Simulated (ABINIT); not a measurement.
# ZnSe (Stilleite): a self-consistent loop beyond G0W0, cycle by cycle

How far does self-consistency move the gap of ZnSe (Stilleite)?

Program: ABINIT 10.8.3. Level of theory: LDA and many-body steps on it, plane waves. Results are calculated unless marked as measured.

**The experiments to reproduce.**

- Gap 2.695 ± 0.003 eV: excitonic gap from free-exciton PL, not corrected for exciton binding; photoluminescence; 300 K; bulk crystal (Bridgman-grown crystal, polished and etched) (“Alloy Disordering Effects on the Thermal Conductivity and Energy Gap Temperature Dependence of Cd1−xZnxSe Ternary Crystals Grown by the Bridgman Method”, 2023, pmc:10253836).

## Step 1: The structure

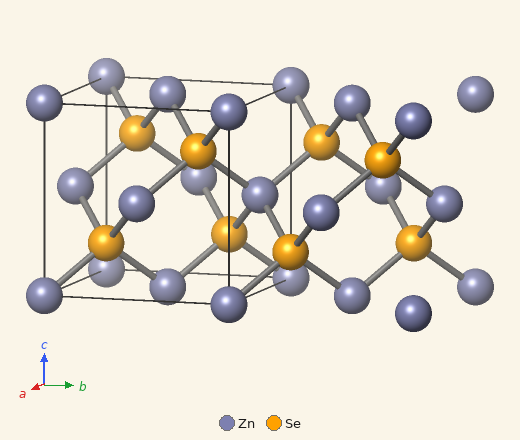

The cell as given, slightly off an axis (zinc blue, selenium orange). 1×2×1 cells are drawn. This picture shows the conventional cell, with its axes. Bonds to atoms that aren't drawn are left out. Some periodic images of atoms are drawn too.

The cell and positions come from the Crystallography Open Database and are kept as given unless a step says otherwise.

## Step 2: Empty states on the mesh, 4×4×4 mesh, 117 bands

This step: ABINIT 10.8.3; DFT, LDA, plane waves, norm-conserving pseudopotentials.

The sums over transitions need many empty states on a uniform mesh; this step solves for them.

Contents of run.abi:

```
acell 3*1.0 Angstrom
rprim 
  -0.000000000000 2.833800000000 2.833800000000
  2.833800000000 -0.000000000000 2.833800000000
  2.833800000000 2.833800000000 0.000000000000
ntypat 2
znucl 30 34
natom 2
typat 1 2
xred 
  0.000000000000 0.000000000000 0.000000000000
  0.250000000000 0.250000000000 0.250000000000
pp_dirpath "pseudos"
pseudos "Zn.upf, Se.upf"
ecut 48
ngkpt 4 4 4
nshiftk 1
shiftk 0 0 0
kptopt 1
chksymbreak 0
iscf -2
irdden 1
istwfk *1
nband 117
nbdbuf 10
tolwfr 1e-09
nstep 60
prtvol 0
indata_prefix "in"
outdata_prefix "out"
tmpdata_prefix "tmp"
```

Started as:

```
OMP_NUM_THREADS=1 mpirun -n 4 abinit run.abi > log
```

Numbers of over 12 decimals in the logs are rounded to 6 here.

What it wrote:

```text
.Version 10.8.3 of ABINIT. v10.8.2 released Aug 2026.

 Symmetries : space group F-4 3 m (#216); Bravais cF (face-center cubic)
[... echo of the input left out ...]
== DATASET  1 ==================================================================
-   mpi_nproc: 4, omp_nthreads: 1 (-1 if OMP is not activated)

--- !DatasetInfo
iteration_state: {dtset: 1, }
dimensions: {natom: 2, nkpt: 8, mband: 117, nsppol: 1, nspinor: 1, nspden: 1, mpw: 4910, }
cutoff_energies: {ecut:  48.0, pawecutdg:  -1.0, }
[...]
2.97916    3.01597    3.06146    3.06146    3.06146    3.09732    3.09732    3.15043
   3.15043    3.15043    3.20487    3.20487    3.20487    3.23317    3.23317    3.23317
   3.23585    3.23586    3.28708    3.28708    3.28919
 prteigrs : prtvol=0 or 1, do not print more k-points.

== END DATASET(S) ==============================================================
================================================================================

 -outvars: echo values of variables after computation  --------
            nband         117
             nkpt           8
          spgroup         216
 [... the other variables as echoed above ...]

 Calculation completed.
```

The job ended after 34 s (4 MPI ranks of Arm Neoverse V1, shared host; peak memory 0.36 GiB; 2.2 min of CPU time).

This step gave:

- gap: 1.028 eV
- k of the valence top: 0, 0, 0
- k of the conduction bottom: 0, 0, 0
- least direct gap: 1.028 eV
- k points computed: 8
- lowest point of the top converged band, above the valence top: 77.5231 eV

On this mesh the gap is 1.028 eV.

The density comes from a self-consistent run that is not shown.

## Step 3: Screening, 4×4×4 mesh, 107 bands, screening to 166 eV

The RPA dielectric matrix is built and inverted for each q.

This step: RPA screening on LDA, plane waves, norm-conserving pseudopotentials.

run.abi, as its differences from that of step 2:

```diff
@@ -20,10 +20,11 @@
 chksymbreak 0
-iscf -2
-irdden 1
 istwfk *1
-nband 117
-nbdbuf 10
-tolwfr 1e-09
-nstep 60
-prtvol 0
+occopt 1
+irdwfk 1
+optdriver 3
+nband 107
+ecuteps 6.1
+inclvkb 2
+awtr 1
+symchi 1
 indata_prefix "in"
```

What it wrote:

```text
.Version 10.8.3 of ABINIT. v10.8.2 released Aug 2026.

 Symmetries : space group F-4 3 m (#216); Bravais cF (face-center cubic)
[... echo of the input left out ...]
== DATASET  1 ==================================================================
-   mpi_nproc: 4, omp_nthreads: 1 (-1 if OMP is not activated)

--- !DatasetInfo
iteration_state: {dtset: 1, }
dimensions: {natom: 2, nkpt: 8, mband: 107, nsppol: 1, nspinor: 1, nspden: 1, mpw: 4910, }
cutoff_energies: {ecut:  48.0, pawecutdg:  -1.0, }
electrons: {nelect:   4.40000000E+01, charge:   0.00000000E+00, occopt:   1.00000000E+00, tsmear:   1.00000000E-02, }

 SCREENING: Calculation of the susceptibility and dielectric matrices

 Based on a program developped by R.W. Godby, V. Olevano, G. Onida, and L. Reining.
 Incorporated in ABINIT by V. Olevano, G.-M. Rignanese, and M. Torrent.
.Using double precision arithmetic ; gwpc =  8

[... cell and pseudopotentials left out ...]
--------------------------------------------------------------------------------

 ==== K-mesh for the wavefunctions ====
 Number of points in the irreducible wedge :     8
[... list of points left out ...]
 Together with 24 symmetry operations and time-reversal symmetry
 yields    64 points in the full Brillouin Zone.

 ==== Q-mesh for the screening function ====
 Number of points in the irreducible wedge :     8
[... list of points left out ...]
 Together with 24 symmetry operations and time-reversal symmetry
 yields    64 points in the full Brillouin Zone.

 setmesh: FFT mesh size selected  =    32x   32x   32
          total number of points  =        32768

 vcoul_init : cutoff-mode = AUXILIARY_FUNCTION
 q-points for optical limit:   1
     1)      0.000010    0.000020    0.000030

- screening: taking advantage of time-reversal symmetry
- Maximum band index for partially occupied states nbvw = 22
- Remaining bands to be divided among processors   nbcw = 85
- Number of bands treated by each node ~21

 Number of electrons calculated from density =   44.0000; Expected =   44.0000
 average of density, n =  0.143258
 r_s =    1.1856
 omega_plasma =   36.5103 [eV]

 calculating chi0 at frequencies [eV] :
  1    0.000000E+00    0.000000E+00
  2    0.000000E+00    3.651025E+01

--------------------------------------------------------------------------------
  q-point number  1        q = ( 0.000000, 0.000000, 0.000000) [r.l.u.]
--------------------------------------------------------------------------------
[... chi0 elements left out ...]
 For q-point:  0.000010 0.000020 0.000030
  dielectric constant =  19.5290
  dielectric constant without local fields =  20.6416

  Average fulfillment of the sum rule on Im[epsilon] for q-point    1 :     34.08  [%]
[... wings left out ...]
  q-point number  2        q = ( 0.250000, 0.000000, 0.000000) [r.l.u.]
--------------------------------------------------------------------------------
[... chi0 elements left out ...]
  Average fulfillment of the sum rule on Im[epsilon] for q-point    2 :     40.61  [%]

 [... 6 further q-points ...]
```

It took 65 s on 4 MPI ranks; peak memory 1.2 GiB; 4.3 min of CPU time.

Numbers from this step:

```yaml
eps_infinity_with_local_fields_on_this_mesh_along_the_program_s_q_direction: 19.53
the_same_without_local_fields: 20.64
plasma_frequency: 36.51 eV
plane_waves_in_the_screening_matrix: 229
```

Local fields lower ε∞ by 5 %. On a Γ-centred mesh this coarse the value itself is usually too large, while a short band sum pulls it down.

## Step 4: G0W0

The self-energy is evaluated for the states that the input lists, and the levels follow from it, in one-shot runs by the linearised quasiparticle equation.

This step: G0W0 on LDA, plane waves, norm-conserving pseudopotentials.

run.abi, as its differences from that of step 3:

```diff
@@ -23,8 +23,19 @@
 irdwfk 1
-optdriver 3
+optdriver 4
 nband 107
+gwcalctyp 0
+ecutsigx 48
+symsigma 1
+nkptgw 3
+kptgw 
+  0.0000000000 0.0000000000 0.0000000000
+  0.5000000000 0.0000000000 0.0000000000
+  0.5000000000 0.5000000000 0.0000000000
+bdgw 
+  20 26
+  21 25
+  21 24
 ecuteps 6.1
-inclvkb 2
-awtr 1
-symchi 1
+irdscr 1
+ppmodel 1
 indata_prefix "in"
```

What it wrote:

```text
.Version 10.8.3 of ABINIT. v10.8.2 released Aug 2026.

 Symmetries : space group F-4 3 m (#216); Bravais cF (face-center cubic)
[... echo of the input left out ...]
== DATASET  1 ==================================================================
-   mpi_nproc: 4, omp_nthreads: 1 (-1 if OMP is not activated)

--- !DatasetInfo
iteration_state: {dtset: 1, }
dimensions: {natom: 2, nkpt: 8, mband: 107, nsppol: 1, nspinor: 1, nspden: 1, mpw: 4910, }
cutoff_energies: {ecut:  48.0, pawecutdg:  -1.0, }
electrons: {nelect:   4.40000000E+01, charge:   0.00000000E+00, occopt:   1.00000000E+00, tsmear:   1.00000000E-02, }

 SIGMA: Calculation of the GW corrections

 Based on a program developped by R.W. Godby, V. Olevano, G. Onida, and L. Reining.
 Incorporated in ABINIT by V. Olevano, G.-M. Rignanese, and M. Torrent.
.Using double precision arithmetic ; gwpc =  8

[... cell and pseudopotentials left out ...]
--------------------------------------------------------------------------------

 ==== K-mesh for the wavefunctions ====
 Number of points in the irreducible wedge :     8
[... list of points left out ...]
 Together with 24 symmetry operations and time-reversal symmetry
 yields    64 points in the full Brillouin Zone.

 ==== Q-mesh for screening function ====
 Number of points in the irreducible wedge :     8
[... list of points left out ...]
 Together with 24 symmetry operations and time-reversal symmetry
 yields    64 points in the full Brillouin Zone.

 vcoul_init : cutoff-mode = AUXILIARY_FUNCTION
 q-points for optical limit:   1
     1)      0.000010    0.000020    0.000030
 setmesh: FFT mesh size selected  =    48x   48x   48
          total number of points  =       110592

 Number of electrons calculated from density =   44.0000; Expected =   44.0000
 average of density, n =  0.143258
 r_s =    1.1856
 omega_plasma =   36.5103 [eV]

 === KS Band Gaps ===
  >>>> For spin  1
   Minimum direct gap =   1.0276 [eV], located at k-point      :   0.0000  0.0000  0.0000
   Fundamental gap    =   1.0276 [eV], Top of valence bands at :   0.0000  0.0000  0.0000
                                       Bottom of conduction at :   0.0000  0.0000  0.0000
 SIGMA fundamental parameters:
 PLASMON POLE MODEL  1
 number of plane-waves for SigmaX                 4909
 number of plane-waves for SigmaC and W            229
 number of plane-waves for wavefunctions          4909
 number of bands                                   107
 number of independent spin polarizations            1
 number of spinorial components                      1
 number of k-points in IBZ                           8
 number of q-points in IBZ                           8
 number of symmetry operations                      24
 number of k-points in BZ                           64
 number of q-points in BZ                           64
 number of frequencies for dSigma/dE                 9
 frequency step for dSigma/dE [eV]                0.25
 number of omega for Sigma on real axis              0
 max omega for Sigma on real axis  [eV]           0.00
 zcut for avoiding poles [eV]                     0.10

 EPSILON^-1 parameters (SCR file):
 dimension of the eps^-1 matrix on file            229
 dimension of the eps^-1 matrix used               229
 number of plane-waves for wavefunctions          4909
 number of bands                                   107
 number of q-points in IBZ                           8
 number of frequencies                               2
 number of real frequencies                          1
 number of imag frequencies                          1

 matrix elements of self-energy operator (all in [eV])

 Perturbative Calculation

--- !SelfEnergy_ee
iteration_state: {dtset: 1, }
kpoint     : [   0.000,    0.000,    0.000, ]
spin       : 1
KS_gap     :    1.028
QP_gap     :    1.989
Delta_QP_KS:    0.962
data: !SigmaeeData |
     Band     E0 <VxcDFT>   SigX SigC(E0)      Z dSigC/dE  Sig(E)    E-E0       E
       20   3.802 -17.355 -19.743   2.085   0.798  -0.254 -17.597  -0.243   3.559
       21   3.802 -17.355 -19.743   2.085   0.798  -0.254 -17.597  -0.243   3.559
       22   3.802 -17.355 -19.743   2.085   0.798  -0.254 -17.597  -0.243   3.559
       23   4.829 -13.539  -8.957  -3.699   0.814  -0.228 -12.820   0.719   5.548
       24   9.519 -11.485  -6.276  -4.369   0.811  -0.233 -10.804   0.682  10.201
       25   9.519 -11.485  -6.276  -4.369   0.811  -0.233 -10.804   0.682  10.201
[...]
--- !SelfEnergy_ee
iteration_state: {dtset: 1, }
kpoint     : [   0.500,    0.000,    0.000, ]
spin       : 1
KS_gap     :    3.225
QP_gap     :    4.236
Delta_QP_KS:    1.011
data: !SigmaeeData |
     Band     E0 <VxcDFT>   SigX SigC(E0)      Z dSigC/dE  Sig(E)    E-E0       E
[...]
--- !SelfEnergy_ee
iteration_state: {dtset: 1, }
kpoint     : [   0.500,    0.500,    0.000, ]
spin       : 1
KS_gap     :    5.014
QP_gap     :    5.825
Delta_QP_KS:    0.811
data: !SigmaeeData |
     Band     E0 <VxcDFT>   SigX SigC(E0)      Z dSigC/dE  Sig(E)    E-E0       E
[...]
22   1.602 -14.260 -17.160   2.339   0.792  -0.263 -14.704  -0.444   1.158
       23   6.616 -10.365  -6.191  -3.729   0.823  -0.216  -9.998   0.367   6.983
       24   7.127 -12.503  -7.916  -3.846   0.814  -0.228 -11.900   0.603   7.730

== END DATASET(S) ==============================================================
================================================================================

 -outvars: echo values of variables after computation  --------
           etotal      0.0000000000E+00
            nband         107
             nkpt           8
          spgroup         216
 [... the other variables as echoed above ...]

 Calculation completed.
```

Elapsed: 20 s, on 4 MPI ranks; peak memory 1 GiB; 78 s of CPU time.

This step gave:

- G0W0 gap on the points computed: 1.989 eV
- starting gap on the mesh: 1.028 eV
- k of the valence top: 0, 0, 0
- k of the conduction bottom: 0, 0, 0
- Z at the valence top: 0.798
- Z at the conduction bottom: 0.814
- least direct G0W0 gap on the computed points: 1.989 eV

The gap on the mesh goes from 1.03 eV to 1.99 eV, a correction of +0.96 eV.

## Step 5: QSGW, cycle 1

This step: QSGW on LDA, plane waves, norm-conserving pseudopotentials.

run.abi, as its differences from that of step 4:

```diff
@@ -25,14 +25,24 @@
 nband 107
-gwcalctyp 0
+gwcalctyp 28
 ecutsigx 48
-symsigma 1
-nkptgw 3
+symsigma 0
+nkptgw 8
 kptgw 
   0.0000000000 0.0000000000 0.0000000000
+  0.2500000000 0.0000000000 0.0000000000
   0.5000000000 0.0000000000 0.0000000000
+  0.2500000000 0.2500000000 0.0000000000
+  0.5000000000 0.2500000000 0.0000000000
+  -0.2500000000 0.2500000000 0.0000000000
   0.5000000000 0.5000000000 0.0000000000
+  -0.2500000000 0.5000000000 0.2500000000
 bdgw 
-  20 26
-  21 25
-  21 24
+  15 32
+  15 32
+  15 32
+  15 32
+  15 32
+  15 32
+  15 32
+  15 32
 ecuteps 6.1
@@ -40,2 +50,3 @@
 ppmodel 1
+rhoqpmix 0.3
 indata_prefix "in"
```

What it wrote:

```text
.Version 10.8.3 of ABINIT. v10.8.2 released Aug 2026.

 Symmetries : space group F-4 3 m (#216); Bravais cF (face-center cubic)
[... echo of the input left out ...]
== DATASET  1 ==================================================================
-   mpi_nproc: 4, omp_nthreads: 1 (-1 if OMP is not activated)

--- !DatasetInfo
iteration_state: {dtset: 1, }
dimensions: {natom: 2, nkpt: 8, mband: 107, nsppol: 1, nspinor: 1, nspden: 1, mpw: 4910, }
cutoff_energies: {ecut:  48.0, pawecutdg:  -1.0, }
electrons: {nelect:   4.40000000E+01, charge:   0.00000000E+00, occopt:   1.00000000E+00, tsmear:   1.00000000E-02, }

 SIGMA: Calculation of the GW corrections

 Based on a program developped by R.W. Godby, V. Olevano, G. Onida, and L. Reining.
 Incorporated in ABINIT by V. Olevano, G.-M. Rignanese, and M. Torrent.
.Using double precision arithmetic ; gwpc =  8

[... cell and pseudopotentials left out ...]
--------------------------------------------------------------------------------

 ==== K-mesh for the wavefunctions ====
 Number of points in the irreducible wedge :     8
[... list of points left out ...]
 Together with 24 symmetry operations and time-reversal symmetry
 yields    64 points in the full Brillouin Zone.

 ==== Q-mesh for screening function ====
 Number of points in the irreducible wedge :     8
[... list of points left out ...]
 Together with 24 symmetry operations and time-reversal symmetry
 yields    64 points in the full Brillouin Zone.

 vcoul_init : cutoff-mode = AUXILIARY_FUNCTION
 q-points for optical limit:   1
     1)      0.000010    0.000020    0.000030
 setmesh: FFT mesh size selected  =    48x   48x   48
          total number of points  =       110592

 Number of electrons calculated from density =   44.0000; Expected =   44.0000
[...]
spin       : 1
KS_gap     :    5.014
QP_gap     :    6.021
Delta_QP_KS:    1.007
data: !SigmaeeData |
     Band     E_DFT   <VxcDFT>   E(N-1)  <Hhartree>   SigX  SigC[E(N-1)]    Z     dSigC/dE  Sig[E(N)]  DeltaE  E(N)_pert E(N)_diago
[...]
--- !SelfEnergy_ee
iteration_state: {dtset: 1, }
kpoint     : [  -0.250,    0.500,    0.250, ]
spin       : 1
KS_gap     :    8.043
QP_gap     :    9.240
Delta_QP_KS:    1.198
data: !SigmaeeData |
     Band     E_DFT   <VxcDFT>   E(N-1)  <Hhartree>   SigX  SigC[E(N-1)]    Z     dSigC/dE  Sig[E(N)]  DeltaE  E(N)_pert E(N)_diago
[...]
31    21.419    -9.545    21.419    30.964    -3.157    -5.866     1.000     0.000    -9.023     0.521    21.940    21.952
       32    22.988    -9.359    22.988    32.347    -2.709    -6.182     1.000     0.000    -8.891     0.468    23.456    23.463

 New Fermi energy :        1.691396E-01 Ha ,    4.602523E+00 eV

 === QP Band Gaps ===
  >>>> For spin  1
   Minimum direct gap =   2.1920 [eV], located at k-point      :   0.0000  0.0000  0.0000
   Fundamental gap    =   2.1920 [eV], Top of valence bands at :   0.0000  0.0000  0.0000
                                       Bottom of conduction at :   0.0000  0.0000  0.0000

 writing QP data on file : out_QPS

 Convergence of QP corrections
 >>>>> For spin  1 <<<<<
.  kptgw no:  1; Maximum DeltaE = (   0.000   0.000) for band index:  5
.  kptgw no:  2; Maximum DeltaE = (   0.883  -0.000) for band index:  5
.  kptgw no:  3; Maximum DeltaE = (  -0.362  -0.000) for band index:  4
[...]
.  kptgw no:  7; Maximum DeltaE = (  -0.414  -0.000) for band index:  4
.  kptgw no:  8; Maximum DeltaE = (  -0.561  -0.000) for band index:  4

== END DATASET(S) ==============================================================
================================================================================

 -outvars: echo values of variables after computation  --------
           etotal      0.0000000000E+00
            nband         107
             nkpt           8
          spgroup         216
 [... the other variables as echoed above ...]

 Calculation completed.
```

Run time: 6.6 min. Hardware: 4 MPI ranks; peak memory 1.9 GiB.

Numbers from this step:

| Item | Value |
| --- | --- |
| quasiparticle gap on the mesh | 2.192 eV |
| gap of the density functional on the mesh | 1.028 eV |
| k of the valence top | 0, 0, 0 |
| k of the conduction bottom | 0, 0, 0 |
| Z at the valence top | 1 |
| Z at the conduction bottom | 1 |
| least direct quasiparticle gap on the computed points | 2.192 eV |

Against G0W0 in ABINIT (4×4×4 mesh, 107 bands, screening to 166 eV, Godby-Needs plasmon pole), the gap moves by +0.203 eV.

(Continued in part 2 of 3.)

[Paths, hosts, dates, memory and timing lines, banners, echoed tables and standing remarks are left out of the program output.]

[Logs are printed without paths, hosts, clocks, repeated set-up lines and the standing remarks that a program may print on its own settings, such as how far it seeks lower states.]

[Runs of the session that timed out or met a known fault of the program may be left out.]

[Hosts, paths, dates, database ids (printed as entryN), source tags and the programs' standing remarks are cut or masked in the printed files.]

[G0W0 gaps are taken among the corrected bands and points alone; a level outside them can change the order at an edge.]

[Where the unnamed code stands beside ABINIT at settings called matched, ABINIT's density can come from a denser mesh and the files from another edition; pairs whose starting gaps differed by over 0.03 eV were left out, so agreement reads better than it is.]
